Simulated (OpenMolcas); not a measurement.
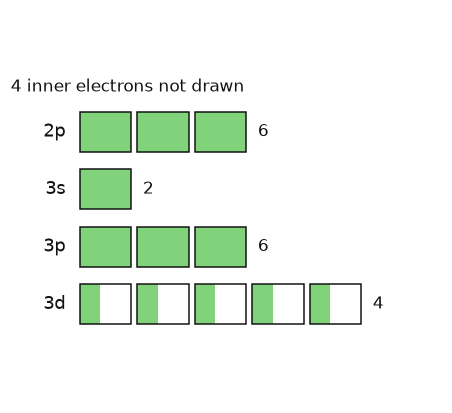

The outer shells of the leading configuration of the lowest level: a box for each of the 2l + 1 orbitals, shaded by the share of the shell that is filled, with the electron count at the right.

# Mn³⁺: multiconfigurational calculation (part 1 of 2)

Mn³⁺, among 6 point charges of −1 e at 2.26 Å, trigonal antiprism (D3d), axial distortion 1.13, whose field is part of the energies. Computed at this level: state-averaged CASSCF, active space 4 electrons in the shell 3d, basis ANO-RCC-VDZP, DKH2 scalar Hamiltonian, spin-orbit coupling by RASSI with atomic mean-field integrals (OpenMolcas).

### Input
```
&GATEWAY
Coord
1

Mn 0.0 0.0 0.0
Basis=ANO-RCC-VDZP
Group=XYZ
NoMove
AngMom=0.0 0.0 0.0
AMFI
XField
3 Angstrom 0
0.000000 1.992700 1.066183 -1.000000
1.725729 -0.996350 1.066183 -1.000000
1.725729 0.996350 -1.066183 -1.000000
&SEWARD
&RASSCF
FileOrb=start.orb
Symmetry=1
Spin=5
nActEl=4 0 0
Inactive=3 6
Ras2=5 0
CIRoot=5 5 1
SDav=5
CIMx=300
Iter=120 100
PrWF=0.3
OrbListing=Nothing
MaxOrb=0
>>> COPY $Project.JobIph JOB001
&RASSCF
FileOrb=start.orb
Symmetry=1
Spin=3
nActEl=4 0 0
Inactive=3 6
Ras2=5 0
CIRoot=45 45 1
SDav=45
CIMx=300
Iter=120 100
PrWF=0.3
OrbListing=Nothing
MaxOrb=0
>>> COPY $Project.JobIph JOB002
&RASSCF
FileOrb=start.orb
Symmetry=1
Spin=1
nActEl=4 0 0
Inactive=3 6
Ras2=5 0
CIRoot=50 50 1
SDav=50
CIMx=300
Iter=120 100
PrWF=0.3
OrbListing=Nothing
MaxOrb=0
>>> COPY $Project.JobIph JOB003
&RASSI
NrOfJobIphs=3 5 45 50
1 2 3 4 5
1 2 3 4 5 6 7 8 9 10 11 12 13 14 15 16 17 18 19 20 21 22 23 24 25 26 27
28 29 30 31 32 33 34 35 36 37 38 39 40 41 42 43 44 45
1 2 3 4 5 6 7 8 9 10 11 12 13 14 15 16 17 18 19 20 21 22 23 24 25 26 27
28 29 30 31 32 33 34 35 36 37 38 39 40 41 42 43 44 45 46 47 48 49 50
IphNames
JOB001
JOB002
JOB003
EJob
SpinOrbit
DIPRint=1.0
SOCoupling=1000.0
Subsets=2
Property=9
'ANGMOM' 1 'ANGMOM' 2 'ANGMOM' 3 'MLTPL  1' 1 'MLTPL  1' 2 'MLTPL  1' 3
'AMFI' 1 'AMFI' 2 'AMFI' 3
SOProperty=3
'ANGMOM' 1 'ANGMOM' 2 'ANGMOM' 3
```

The file start.orb holds starting orbitals from an earlier step. A driver script formed the levels outside the program, from RASSI's spin-orbit matrix and the active-space energies, averaged over the components of each term or state.

Run as:
```bash
OMP_NUM_THREADS=1 MOLCAS_MEM=1689 MOLCAS_PROJECT=a pymolcas a.inp > a.log  # once for each step of the input, in one work folder
```

### Log (extracts)
```
--- SEWARD ---
Basis set label: MN.ANO-RCC...5S4P2D1F.

      Electronic valence basis set:
      ------------------
      Associated Effective Charge  25.000000 au
      Associated Actual Charge     25.000000 au
      Nuclear Model: Point charge

      Shell  nPrim  nBasis  Cartesian Spherical Contaminant
         s      21       5        X
         p      15       4        X
         d      10       2                 X
         f       6       1                 X
                  Relativistic Douglas-Kroll-Hess integrals:
                    - DKH order of Hamiltonian: 2
                    - DKH order of Properties : 0
                  Atomic mean-field integrals
--- RASSCF ---
Wave function specifications:
      -----------------------------

      Number of closed shell electrons          18
      Number of electrons in active shells       4
      Max number of holes in RAS1 space          0
      Max nr of electrons in RAS3 space          0
      Number of inactive orbitals                9
      Number of active orbitals                  5
      Number of secondary orbitals              20
      Spin quantum number                      2.0
      State symmetry                             1
Orbital specifications:
      -----------------------

      Symmetry species                           1   2
                                                ag  au
      Frozen orbitals                            0   0
      Inactive orbitals                          3   6
      Active orbitals                            5   0
      RAS1 orbitals                              0   0
      RAS2 orbitals                              5   0
      RAS3 orbitals                              0   0
      Secondary orbitals                         7  13
      Deleted orbitals                           0   0
      Number of basis functions                 15  19
      Number of CSFs                             5
      Number of root(s) required                 5
      Iter CI   SX   CI       RASSCF       Energy    max ROT     max BLB   max BLB  Level Ln srch  Step   QN
          iter iter root      energy       change     param      element    value   shift minimum  type update
 Nr of preliminary CI iterations:   1
      Total energies have been shifted. Add                -1000.00 au
        1   1    6    0  -159.43508464    0.00E+00   1.75E-01*   4  10 2 -3.35E-01*  0.00   0.00    SX    NO
        2   1    6    0  -159.59116098   -1.56E-01* -6.24E-02    6  12 2  2.32E-01*  0.16   0.00    SX    NO
        3   1    6    0  -159.61219527   -2.10E-02* -3.67E-02    4  10 2 -8.03E-02*  0.02   0.00    SX    NO
        4   1    6    0  -159.61616632   -3.97E-03* -2.02E-02    6  12 2  4.91E-02*  0.09   0.00    SX    NO
        5   1    6    0  -159.61753293   -1.37E-03* -6.97E-03    5  11 2 -2.64E-02*  0.05   0.65    QN   YES
        6   1    4    0  -159.61810024   -5.67E-04*  1.96E-04    4  10 2 -5.63E-04*  0.07   1.02    QN   YES
        7   1    4    0  -159.61810046   -2.20E-07*  9.78E-05    6   9 1  4.79E-05   0.07   0.94    QN   YES
        8   1    3    0  -159.61810047   -5.05E-09   2.36E-05    6  10 1 -1.59E-05   0.07   0.74    QN   YES
      Convergence after  8 iterations
        9   1    3    0  -159.61810047   -7.49E-10   2.36E-05    5  11 2 -7.01E-07   0.07   0.74    QN   YES
      Natural orbitals and occupation numbers for root  1
      sym 1:   1.000000  -0.000000   1.000000   1.000000   1.000000
      Natural orbitals and occupation numbers for root  2
      sym 1:  -0.000000   1.000000   1.000000   1.000000   1.000000
      Natural orbitals and occupation numbers for root  3
      sym 1:   1.000000   1.000000   1.000000  -0.000000   1.000000
::    RASSCF root number  1 Total energy:  -1159.62328800
::    RASSCF root number  2 Total energy:  -1159.62328800
::    RASSCF root number  3 Total energy:  -1159.61587220
::    RASSCF root number  4 Total energy:  -1159.61587220
::    RASSCF root number  5 Total energy:  -1159.61218192
--- RASSCF ---
Wave function specifications:
      -----------------------------

      Number of closed shell electrons          18
      Number of electrons in active shells       4
      Max number of holes in RAS1 space          0
      Max nr of electrons in RAS3 space          0
      Number of inactive orbitals                9
      Number of active orbitals                  5
      Number of secondary orbitals              20
      Spin quantum number                      1.0
      State symmetry                             1
Orbital specifications:
      -----------------------

      Symmetry species                           1   2
                                                ag  au
      Frozen orbitals                            0   0
      Inactive orbitals                          3   6
      Active orbitals                            5   0
      RAS1 orbitals                              0   0
      RAS2 orbitals                              5   0
      RAS3 orbitals                              0   0
      Secondary orbitals                         7  13
      Deleted orbitals                           0   0
      Number of basis functions                 15  19
      Number of CSFs                            45
      Number of root(s) required                45
      Iter CI   SX   CI       RASSCF       Energy    max ROT     max BLB   max BLB  Level Ln srch  Step   QN
          iter iter root      energy       change     param      element    value   shift minimum  type update
 Nr of preliminary CI iterations:   1
      Total energies have been shifted. Add                -1000.00 au
        1   1    5    0  -159.45379248    0.00E+00   1.73E-02    4  11 1 -1.81E-02*  0.07   0.00    SX    NO
        2   1    5    0  -159.45479206   -1.00E-03* -6.24E-03    5  11 2 -2.00E-02*  0.04   0.00    SX    NO
        3   1    5    0  -159.45494622   -1.54E-04* -4.11E-03    5  11 2  8.81E-03*  0.05   0.00    SX    NO
        4   1    5    0  -159.45499474   -4.85E-05* -2.27E-03    5  11 2 -5.39E-03*  0.05   0.00    SX    NO
        5   1    5    0  -159.45501031   -1.56E-05* -8.32E-04    4  12 2  3.04E-03*  0.05   0.64    QN   YES
        6   1    3    0  -159.45501798   -7.67E-06* -5.48E-06    4  12 2  9.70E-06   0.05   1.01    QN   YES
        7   1    3    0  -159.45501798   -2.38E-10   1.85E-06    6  10 2 -9.73E-07   0.05   0.99    QN   YES
      Convergence after  7 iterations
        8   1    3    0  -159.45501798   -3.41E-12   1.85E-06    6  10 1  3.02E-07   0.05   0.99    QN   YES
      Natural orbitals and occupation numbers for root  1
      sym 1:   0.989837   0.370126   1.280075   0.370126   0.989837
      Natural orbitals and occupation numbers for root  2
      sym 1:   0.997703   0.531979   1.212760   0.333781   0.923776
      Natural orbitals and occupation numbers for root  3
      sym 1:   1.195762   0.333718   1.042717   0.531983   0.895822
::    RASSCF root number  1 Total energy:  -1159.51654568
::    RASSCF root number  2 Total energy:  -1159.51576574
::    RASSCF root number  3 Total energy:  -1159.51576574
::    RASSCF root number  4 Total energy:  -1159.51397971
::    RASSCF root number  5 Total energy:  -1159.51397971
::    RASSCF root number  6 Total energy:  -1159.51237464
::    RASSCF root number  7 Total energy:  -1159.51104514
::    RASSCF root number  8 Total energy:  -1159.51053632
::    RASSCF root number  9 Total energy:  -1159.51053632
::    RASSCF root number 10 Total energy:  -1159.50958197
::    RASSCF root number 11 Total energy:  -1159.50958197
::    RASSCF root number 12 Total energy:  -1159.50284567
::    RASSCF root number 13 Total energy:  -1159.49999743
::    RASSCF root number 14 Total energy:  -1159.49999743
::    RASSCF root number 15 Total energy:  -1159.49817162
::    RASSCF root number 16 Total energy:  -1159.49739545
::    RASSCF root number 17 Total energy:  -1159.49519051
::    RASSCF root number 18 Total energy:  -1159.49519051
::    RASSCF root number 19 Total energy:  -1159.49367106
::    RASSCF root number 20 Total energy:  -1159.49367105
::    RASSCF root number 21 Total energy:  -1159.49193973
::    RASSCF root number 22 Total energy:  -1159.48619639
::    RASSCF root number 23 Total energy:  -1159.48471850
::    RASSCF root number 24 Total energy:  -1159.48471850
::    RASSCF root number 25 Total energy:  -1159.48349128
::    RASSCF root number 26 Total energy:  -1159.48349128
::    RASSCF root number 27 Total energy:  -1159.48344148
::    RASSCF root number 28 Total energy:  -1159.48073069
::    RASSCF root number 29 Total energy:  -1159.48073069
::    RASSCF root number 30 Total energy:  -1159.48029683
--- RASSCF ---
Wave function specifications:
      -----------------------------

      Number of closed shell electrons          18
      Number of electrons in active shells       4
      Max number of holes in RAS1 space          0
      Max nr of electrons in RAS3 space          0
      Number of inactive orbitals                9
      Number of active orbitals                  5
      Number of secondary orbitals              20
      Spin quantum number                      0.0
      State symmetry                             1
Orbital specifications:
      -----------------------

      Symmetry species                           1   2
                                                ag  au
      Frozen orbitals                            0   0
      Inactive orbitals                          3   6
      Active orbitals                            5   0
      RAS1 orbitals                              0   0
      RAS2 orbitals                              5   0
      RAS3 orbitals                              0   0
      Secondary orbitals                         7  13
      Deleted orbitals                           0   0
      Number of basis functions                 15  19
      Number of CSFs                            50
      Number of root(s) required                50
      Iter CI   SX   CI       RASSCF       Energy    max ROT     max BLB   max BLB  Level Ln srch  Step   QN
          iter iter root      energy       change     param      element    value   shift minimum  type update
 Nr of preliminary CI iterations:   1
      Total energies have been shifted. Add                -1000.00 au
        1   1    5    0  -159.37409175    0.00E+00  -7.84E-03    7  14 1 -8.16E-03*  0.05   0.00    SX    NO
        2   1    5    0  -159.37434063   -2.49E-04* -2.94E-03    5  11 2 -1.02E-02*  0.04   0.00    SX    NO
        3   1    5    0  -159.37438099   -4.04E-05* -1.94E-03    4  12 2  4.61E-03*  0.04   0.00    SX    NO
        4   1    5    0  -159.37439399   -1.30E-05* -1.10E-03    6  10 2 -2.86E-03*  0.04   0.00    SX    NO
        5   1    5    0  -159.37439833   -4.34E-06* -4.05E-04    5  11 2  1.64E-03*  0.04   0.63    QN   YES
        6   1    3    0  -159.37440056   -2.23E-06* -1.62E-06    6  13 1 -2.35E-06   0.04   1.00    QN   YES
        7   1    2    0  -159.37440056   -2.48E-11   3.48E-07    5  11 2 -4.00E-07   0.04   1.02    QN   YES
      Convergence after  7 iterations
        8   1    2    0  -159.37440056   -6.82E-13   3.48E-07    6  10 1  6.55E-08   0.04   1.02    QN   YES
      Natural orbitals and occupation numbers for root  1
      sym 1:   1.293073   0.720556   0.346649   1.293073   0.346649
      Natural orbitals and occupation numbers for root  2
      sym 1:   1.348323   0.919498   0.412338   1.048578   0.271263
      Natural orbitals and occupation numbers for root  3
      sym 1:   1.329767   1.079355   0.339483   0.329857   0.921536
::    RASSCF root number  1 Total energy:  -1159.46391366
::    RASSCF root number  2 Total energy:  -1159.46372301
::    RASSCF root number  3 Total energy:  -1159.46372301
::    RASSCF root number  4 Total energy:  -1159.46281710
::    RASSCF root number  5 Total energy:  -1159.46281710
::    RASSCF root number  6 Total energy:  -1159.46112972
::    RASSCF root number  7 Total energy:  -1159.46020103
::    RASSCF root number  8 Total energy:  -1159.45839577
::    RASSCF root number  9 Total energy:  -1159.45839577
::    RASSCF root number 10 Total energy:  -1159.45634713
::    RASSCF root number 11 Total energy:  -1159.45634712
::    RASSCF root number 12 Total energy:  -1159.45493759
::    RASSCF root number 13 Total energy:  -1159.45458489
::    RASSCF root number 14 Total energy:  -1159.45458489
::    RASSCF root number 15 Total energy:  -1159.45433685
::    RASSCF root number 16 Total energy:  -1159.45103827
::    RASSCF root number 17 Total energy:  -1159.44876822
::    RASSCF root number 18 Total energy:  -1159.44876822
::    RASSCF root number 19 Total energy:  -1159.44681646
::    RASSCF root number 20 Total energy:  -1159.44607891
::    RASSCF root number 21 Total energy:  -1159.44607891
::    RASSCF root number 22 Total energy:  -1159.44406647
::    RASSCF root number 23 Total energy:  -1159.42288463
::    RASSCF root number 24 Total energy:  -1159.41259887
::    RASSCF root number 25 Total energy:  -1159.41259887
::    RASSCF root number 26 Total energy:  -1159.40872890
::    RASSCF root number 27 Total energy:  -1159.40511876
::    RASSCF root number 28 Total energy:  -1159.40511876
::    RASSCF root number 29 Total energy:  -1159.38009412
::    RASSCF root number 30 Total energy:  -1159.37846822
```

(Continued in part 2.) Outcome of the run: converged.

Run time: the OpenMolcas run behind this took 24 s on one thread of Arm Neoverse V1. The host was shared with other jobs.
